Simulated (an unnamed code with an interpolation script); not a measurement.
# Density of states of Cs₂KYF₆: LDA and G₀W₀

Cs₂KYF₆, cubic, space group Fm3̄m (No. 225), a = 9.445 Å. LDA levels and G₀W₀ quasiparticle levels, both computed with an electronic-structure code and interpolated to a dense mesh through Wannier functions; each level is drawn as a Gaussian (σ = 0.21 eV), and only the bands next to the gap are shown, the empty ones as far up as the interpolation can be trusted.

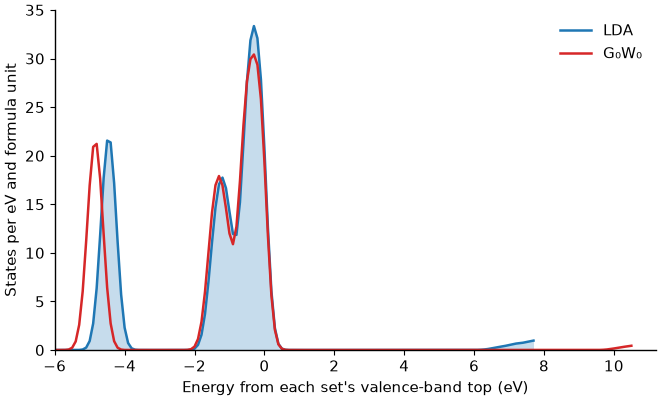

The quasiparticle correction widens the gap from 6.37 to 9.86 eV. Basis and mesh are finite, so the G₀W₀ gap isn't fully converged. It also depends on the LDA levels that it starts from.

Measured cost of this study's runs, whether or not they are used above (LDA, Cs2KYF6, 10 atoms, k-mesh 4×4×4, cutoff 420 eV), all on 1 × NVIDIA H100 80GB HBM3 (shared by up to 6 runs) with 2 threads of AMD EPYC 7R13 (Zen 3), shared host:

| run | empty bands | screening cutoff | frequencies | wall time |
| --- | --- | --- | --- | --- |
| SCF and Wannier overlaps | – | – | – | 34 s |
| G0W0 | 792 | 140 eV | contour deformation | 2.1 min |
